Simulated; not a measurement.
**CH₆BNSi: a spread of methods and bases**

Aim: run CH₆BNSi under a spread of inputs, and see what each costs and gives.

Method: the settings change from run to run; program: unnamed code, Gaussian basis.

## (1) The molecule

The structure was relaxed beforehand with PBE0-D4 in a triple-zeta def2 set.

10 atoms, charge 0, spin multiplicity 1.

Atoms are counted from 1 here; the program's logs count them from 0.

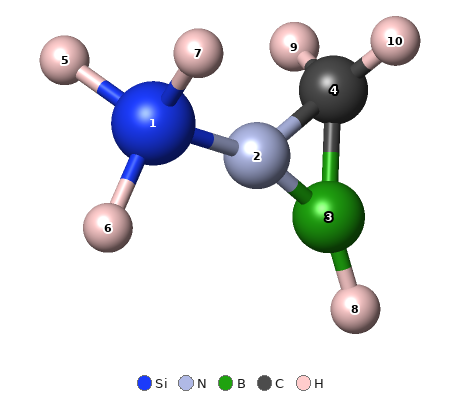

The geometry (silicon blue, nitrogen light blue, boron green, carbon dark grey, hydrogen pink); atoms are numbered from 1 in the order of the file.

## (2) PBE-QIDH/cc-pVTZ

This run has multiplicity 3, density fitting with def2-universal-jkfit, high accuracy.

in.yaml

```yaml
crystal:
  periodic: [false, false, false]
  atoms:
    - {symbol: Si, position_ang: [0.301781, 1.464771, 0.412681]}
    - {symbol: N, position_ang: [-0.174916, -0.169920, 0.181862]}
    - {symbol: B, position_ang: [-0.774064, -1.369914, 0.401887]}
    - {symbol: C, position_ang: [0.099723, -1.218138, -0.853983]}
    - {symbol: H, position_ang: [-0.138516, 2.286047, -0.745269]}
    - {symbol: H, position_ang: [-0.322356, 1.967886, 1.661218]}
    - {symbol: H, position_ang: [1.782455, 1.548514, 0.512203]}
    - {symbol: H, position_ang: [-1.482242, -1.942198, 1.157414]}
    - {symbol: H, position_ang: [-0.332533, -1.032152, -1.835881]}
    - {symbol: H, position_ang: [1.123867, -1.586197, -0.889329]}
basis:
  gaussian: {orbitals: cc-pVTZ, fitting: {mean_field: def2-universal-jkfit}}
magnetization: {spin_polarized: true, initial_magnetization: 2}
hamiltonian: {xc: {name: PBE-QIDH}}
accuracy: high
output: {forces: true}
```

Command:

```
$ dft run in.yaml --threads 2 --pin off --events-out ev --progress --plain --max-ram 4352MiB
```

The log of the run, shortened:

```text
Functional definition: PBE-QIDH
  name "PBE-QIDH"
  cite "Brémond, Sancho-García, Pérez-Jiménez & Adamo, J. Chem. Phys. 141, 031101 (2014) doi:10.1063/1.4890314"
  cite "Perdew, Burke & Ernzerhof, Phys. Rev. Lett. 77, 3865 (1996) doi:10.1103/PhysRevLett.77.3865"
[...]
463 factors; integrals over basis functions are off by at most 1.1e0 eV
[...]
mean field -11158.30926267 eV, -410.0603020294 hartree, gradient 7.0e-8 eV, S^2 2.019273; 2 other end points of the search recorded, 0 dependent functions left out
8 core orbitals not correlated: weight in the atoms' cores, before any rotation towards them, 1.000 or more for the frozen orbitals, at most 0.000 for the correlated occupied ones
reference -11158.30926405 eV, -410.0603020800 hartree; 12, 10 occupied and 188, 190 virtual orbitals, 463 factors
second order -17.13904190 eV of doubles, -0.00000000 eV of singles
[...]
Total energy: -11164.02227801 eV, -410.2702514709 hartree
Atom 0 at     0.301781     1.464771     0.412681 Å, force     0.300484     1.215668     0.255647 eV/Å
Atom 1 at    -0.174916    -0.169920     0.181862 Å, force     3.589228     5.176002    -2.498724 eV/Å
Atom 2 at    -0.774064    -1.369914     0.401887 Å, force    -3.388174    -7.004761     1.106347 eV/Å
Atom 3 at     0.099723    -1.218138    -0.853983 Å, force    -0.924262    -0.066970     1.393113 eV/Å
Atom 4 at    -0.138516     2.286047    -0.745269 Å, force    -0.012634    -0.187232     0.026113 eV/Å
Atom 5 at    -0.322356     1.967886     1.661218 Å, force     0.053239    -0.123705    -0.153594 eV/Å
Atom 6 at     1.782455     1.548514     0.512203 Å, force    -0.108198    -0.148877    -0.035872 eV/Å
Atom 7 at    -1.482242    -1.942198     1.157414 Å, force     0.173794     0.203001    -0.148492 eV/Å
Atom 8 at    -0.332533    -1.032152    -1.835881 Å, force     0.133217     0.473252     0.014252 eV/Å
Atom 9 at     1.123867    -1.586197    -0.889329 Å, force     0.183305     0.463624     0.041210 eV/Å
Dipole moment:     0.432965     0.660088    -0.279064 e Å
```

Wall time 26 s (2 threads of Intel Xeon 6975P-C, shared host); peak memory 0.92 GiB.

Largest force 7.859 eV/Å, dipole 4.02 D, ⟨S²⟩ 2.019.

## (3) revPBE/6-31G

Options: charge -1, multiplicity 2, coordinates scaled by 0.92, a grid of angular degree 47, D3(BJ) with three-body dispersion.

in.yaml

```yaml
crystal:
  periodic: [false, false, false]
  atoms:
    - {symbol: Si, position_ang: [0.277639, 1.347590, 0.379666]}
    - {symbol: N, position_ang: [-0.160923, -0.156326, 0.167313]}
    - {symbol: B, position_ang: [-0.712139, -1.260321, 0.369736]}
    - {symbol: C, position_ang: [0.091745, -1.120687, -0.785665]}
    - {symbol: H, position_ang: [-0.127434, 2.103163, -0.685648]}
    - {symbol: H, position_ang: [-0.296567, 1.810455, 1.528320]}
    - {symbol: H, position_ang: [1.639859, 1.424633, 0.471226]}
    - {symbol: H, position_ang: [-1.363662, -1.786822, 1.064821]}
    - {symbol: H, position_ang: [-0.305931, -0.949580, -1.689010]}
    - {symbol: H, position_ang: [1.033958, -1.459301, -0.818183]}
basis:
  gaussian: {orbitals: 6-31G, final_grid: {core_spheres: 20, valence_spheres: 16, degree: 47}}
total_charge: -1
magnetization: {spin_polarized: true, initial_magnetization: 1}
hamiltonian: {xc: {name: revPBE}, dispersion: d3bjatm}
output: {forces: true}
```

The command is unchanged.

The log of the run, shortened:

```text
Functional definition: revPBE
  name "revPBE"
  cite "Zhang & Yang, Phys. Rev. Lett. 80, 890 (1998) doi:10.1103/PhysRevLett.80.890"
  cite "Perdew, Burke & Ernzerhof, Phys. Rev. Lett. 77, 3865 (1996) doi:10.1103/PhysRevLett.77.3865"
[...]
717 factors; integrals over basis functions are off by at most 1.8e-4 eV
[...]
mean field -11167.32200179 eV, -410.3915140829 hartree, gradient 1.6e-5 eV, S^2 0.753094; 4 other end points of the search recorded, 0 dependent functions left out
[...]
reference -11167.32204950 eV, -410.3915158364 hartree; 20, 19 occupied and 32, 33 virtual orbitals, 717 factors
Total energy: -11167.82422676 eV, -410.4099705101 hartree
Atom 0 at     0.277639     1.347590     0.379666 Å, force     1.774362     3.877053     1.149424 eV/Å
Atom 1 at    -0.160923    -0.156326     0.167313 Å, force     1.021407     4.784492     0.422476 eV/Å
Atom 2 at    -0.712139    -1.260321     0.369736 Å, force    -6.157442    -7.674912     3.870939 eV/Å
Atom 3 at     0.091745    -1.120687    -0.785665 Å, force     1.228181    -1.811353    -3.237853 eV/Å
Atom 4 at    -0.127434     2.103163    -0.685648 Å, force    -1.143718     1.934052    -3.299857 eV/Å
Atom 5 at    -0.296567     1.810455     1.528320 Å, force    -1.509997     1.090693     3.182106 eV/Å
Atom 6 at     1.639859     1.424633     0.471226 Å, force     3.705800     0.685008     0.270895 eV/Å
Atom 7 at    -1.363662    -1.786822     1.064821 Å, force    -1.795315    -1.846304     2.255510 eV/Å
Atom 8 at    -0.305931    -0.949580    -1.689010 Å, force    -1.549670     0.468276    -4.207364 eV/Å
Atom 9 at     1.033958    -1.459301    -0.818183 Å, force     4.426392    -1.507004    -0.406275 eV/Å
Dipole moment:     0.119531    -0.140724    -0.249267 e Å
```

It took 3.2 s on 2 threads of Intel Xeon 6975P-C, shared host.

Largest force 10.574 eV/Å, ⟨S²⟩ 0.753.

## (4) B2GP-PLYP/cc-pVDZ

Set apart from the defaults: charge -1, multiplicity 2.

in.yaml

```yaml
crystal:
  periodic: [false, false, false]
  atoms:
    - {symbol: Si, position_ang: [0.301781, 1.464771, 0.412681]}
    - {symbol: N, position_ang: [-0.174916, -0.169920, 0.181862]}
    - {symbol: B, position_ang: [-0.774064, -1.369914, 0.401887]}
    - {symbol: C, position_ang: [0.099723, -1.218138, -0.853983]}
    - {symbol: H, position_ang: [-0.138516, 2.286047, -0.745269]}
    - {symbol: H, position_ang: [-0.322356, 1.967886, 1.661218]}
    - {symbol: H, position_ang: [1.782455, 1.548514, 0.512203]}
    - {symbol: H, position_ang: [-1.482242, -1.942198, 1.157414]}
    - {symbol: H, position_ang: [-0.332533, -1.032152, -1.835881]}
    - {symbol: H, position_ang: [1.123867, -1.586197, -0.889329]}
basis:
  gaussian: {orbitals: cc-pVDZ}
total_charge: -1
magnetization: {spin_polarized: true, initial_magnetization: 1}
hamiltonian: {xc: {name: B2GP-PLYP}}
output: {forces: true}
```

Launched as before.

The log of the run, shortened:

```text
Functional definition: B2GP-PLYP
  name "B2GP-PLYP"
  cite "Karton, Tarnopolsky, Lamère, Schatz & Martin, J. Phys. Chem. A 112, 12868 (2008) doi:10.1021/jp801805p"
  cite "Becke, Phys. Rev. A 38, 3098 (1988) doi:10.1103/PhysRevA.38.3098"
  cite "Lee, Yang & Parr, Phys. Rev. B 37, 785 (1988) doi:10.1103/PhysRevB.37.785"
[...]
839 factors; integrals over basis functions are off by at most 1.2e-3 eV
[...]
mean field -11161.13848031 eV, -410.1642738599 hartree, gradient 6.5e-6 eV, S^2 0.756838; 2 other end points of the search recorded, 0 dependent functions left out
8 core orbitals not correlated: weight in the atoms' cores, before any rotation towards them, 1.000 or more for the frozen orbitals, at most 0.000 for the correlated occupied ones
reference -11161.13861839 eV, -410.1642789345 hartree; 12, 11 occupied and 70, 71 virtual orbitals, 839 factors
[...]
Atom 0 at     0.301781     1.464771     0.412681 Å, force    -0.598524    -2.229265    -0.393814 eV/Å
Atom 1 at    -0.174916    -0.169920     0.181862 Å, force     1.965112     4.377431    -0.474476 eV/Å
Atom 2 at    -0.774064    -1.369914     0.401887 Å, force    -2.337389    -3.900831     1.310750 eV/Å
Atom 3 at     0.099723    -1.218138    -0.853983 Å, force    -0.024775     0.040325     0.062028 eV/Å
Atom 4 at    -0.138516     2.286047    -0.745269 Å, force     0.147323     0.753924    -0.254089 eV/Å
Atom 5 at    -0.322356     1.967886     1.661218 Å, force    -0.006282     0.319873     0.199150 eV/Å
Atom 6 at     1.782455     1.548514     0.512203 Å, force     0.543151     0.609240     0.006576 eV/Å
Atom 7 at    -1.482242    -1.942198     1.157414 Å, force    -0.201867    -0.229952     0.181306 eV/Å
Atom 8 at    -0.332533    -1.032152    -1.835881 Å, force    -0.029669     0.238320    -0.504540 eV/Å
Atom 9 at     1.123867    -1.586197    -0.889329 Å, force     0.542919     0.020934    -0.132889 eV/Å
Dipole moment:     0.468649     0.896214    -0.194391 e Å
```

Wall time 4.9 s (2 threads of Intel Xeon 6975P-C, shared host).

Largest force 4.822 eV/Å, ⟨S²⟩ 0.757.

## (5) BLYP/6-31++G**

This run has atoms shaken by 0.08 Å, D3(BJ) with three-body dispersion.

in.yaml

```yaml
crystal:
  periodic: [false, false, false]
  atoms:
    - {symbol: Si, position_ang: [0.328524, 1.445896, 0.548883]}
    - {symbol: N, position_ang: [-0.242158, -0.200413, 0.139305]}
    - {symbol: B, position_ang: [-0.632642, -1.337234, 0.412733]}
    - {symbol: C, position_ang: [-0.067146, -1.205261, -0.891348]}
    - {symbol: H, position_ang: [-0.271506, 2.388799, -0.734341]}
    - {symbol: H, position_ang: [-0.372346, 2.196805, 1.575714]}
    - {symbol: H, position_ang: [1.703306, 1.639897, 0.575379]}
    - {symbol: H, position_ang: [-1.604976, -1.882875, 1.173417]}
    - {symbol: H, position_ang: [-0.315226, -0.965654, -1.869073]}
    - {symbol: H, position_ang: [0.961212, -1.658834, -0.851671]}
basis:
  gaussian: {orbitals: "6-31++G**"}
hamiltonian: {xc: {name: BLYP}, dispersion: d3bjatm}
output: {forces: true}
```

The command is unchanged.

The log of the run, shortened:

```text
Functional definition: BLYP
  name "BLYP"
  cite "Becke, Phys. Rev. A 38, 3098 (1988) doi:10.1103/PhysRevA.38.3098"
  cite "Lee, Yang & Parr, Phys. Rev. B 37, 785 (1988) doi:10.1103/PhysRevB.37.785"
[...]
1172 factors; their error is unknown
[...]
mean field -11174.13640772 eV, -410.6419388822 hartree, gradient 4.5e-5 eV, S^2 0.000000; 0 other end points of the search recorded, 0 dependent functions left out
[...]
reference -11174.13688778 eV, -410.6419565238 hartree; 19, 19 occupied and 97, 97 virtual orbitals, 1172 factors
Total energy: -11174.53798248 eV, -410.6566964821 hartree
Atom 0 at     0.328524     1.445896     0.548883 Å, force    -3.324568     0.988961    -3.382905 eV/Å
Atom 1 at    -0.242158    -0.200413     0.139305 Å, force     3.689882    10.045564     0.692708 eV/Å
Atom 2 at    -0.632642    -1.337234     0.412733 Å, force    -8.633037    -8.939855     5.895717 eV/Å
Atom 3 at    -0.067146    -1.205261    -0.891348 Å, force     4.593966    -1.827493    -2.126667 eV/Å
Atom 4 at    -0.271506     2.388799    -0.734341 Å, force     0.975896    -1.233777     1.332820 eV/Å
Atom 5 at    -0.372346     2.196805     1.575714 Å, force    -0.276409    -0.294033     1.034311 eV/Å
Atom 6 at     1.703306     1.639897     0.575379 Å, force     2.209456    -0.069920     0.171069 eV/Å
Atom 7 at    -1.604976    -1.882875     1.173417 Å, force     2.177510     0.683577    -0.980193 eV/Å
Atom 8 at    -0.315226    -0.965654    -1.869073 Å, force    -1.308134     0.294490    -1.976378 eV/Å
Atom 9 at     0.961212    -1.658834    -0.851671 Å, force    -0.104563     0.352487    -0.660483 eV/Å
Dipole moment:     0.276212     0.067126     0.105968 e Å
```

Wall time 1.2 s (2 threads of Intel Xeon 6975P-C, shared host).

Largest force 13.755 eV/Å, dipole 1.46 D.

[end of part 1 of 2]
